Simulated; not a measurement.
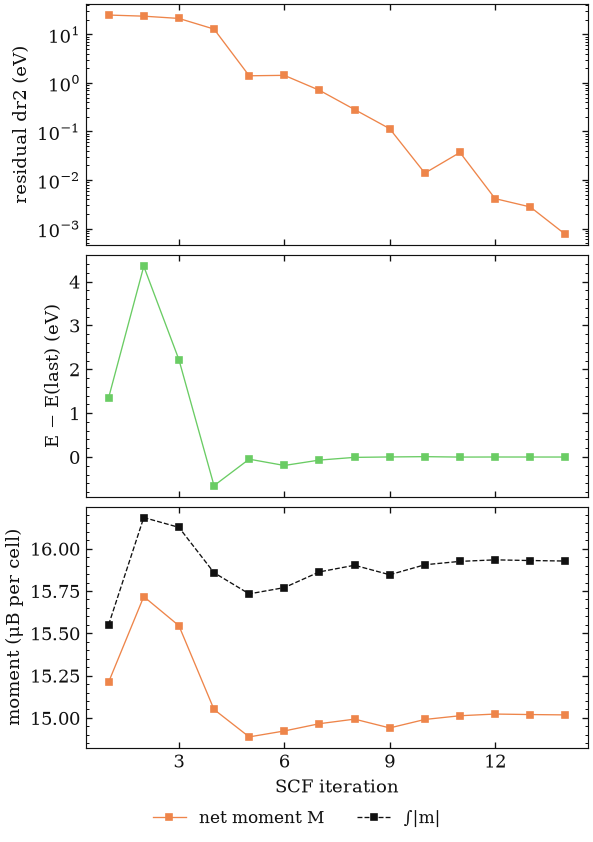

Plot: SCF iterations of a calculation: density residual dr2, Harris–Foulkes energy less its last value, magnetic moments. The run: FeCo3 (P4mm, 8 atoms in the cell), by DFT PBEsol, scalar-relativistic, plane waves, PAW; cutoff 420 eV, 19×19×4 k-mesh, Gaussian smearing of 0.15 eV, collinear spins. dr2 is the charge part; the magnetisation has a residual of its own.

It did not finish: the time limit cut it off after 14 iterations. The residual is still falling at the last step (down to 8 × 10⁻⁴). From the first spectrum the program read the system as a metal and chose the Kerker preconditioner. The residual starts near 20 and ends near 8 × 10⁻⁴ eV. The net moment goes from 15.2 to 15.0 μB per cell, though in an unconverged run this needn't be final.

Timing: the PBEsol single point behind this (8 atoms in its input) was stopped at its time limit after 7.8 min of wall time on 2 threads of Arm Neoverse N1, with a peak memory of 2.1 GiB. The host was shared, so the time is rough. The program was a development build.
